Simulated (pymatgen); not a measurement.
# What a change of the lattice constants does to the lines of BaVSi₂O₇

BaVSi₂O₇ (space group I4/m, No. 87); a = 7.166 Å and c = 11.636 Å (computed by DFT). Kinematic patterns for X-rays of 0.3542 Å, computed for this cell and for copies with all axes scaled by −1.0 % and +1.0 %.

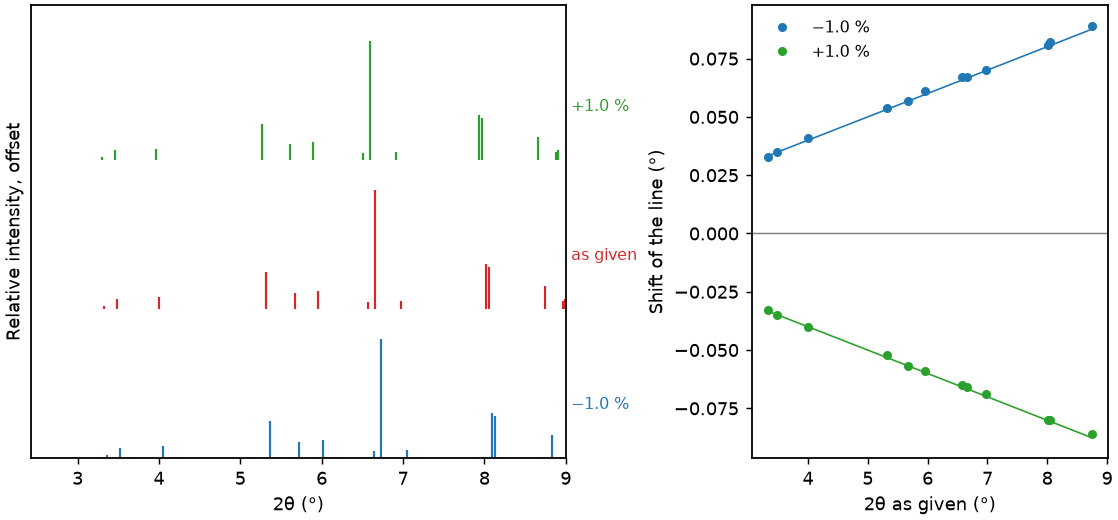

When every axis shrinks by 1.0 %, (101) at 3.33° moves by 0.03° and (222) at 8.74° by 0.09°. Differentiating Bragg's law gives Δ(2θ) = −2 tan θ · Δd/d (the curves on the right), so the same strain shifts lines at high angles most. That's why lattice constants are best taken from them. The structure is taken as given: this run doesn't tell whether it is the form that the compound takes at room conditions.

Measured cost of the runs behind these results (pymatgen, X-ray powder pattern, BaVSi2O7): 3 runs, 2.6 to 2.7 s each, on 1 thread of Arm Neoverse N1, shared host.
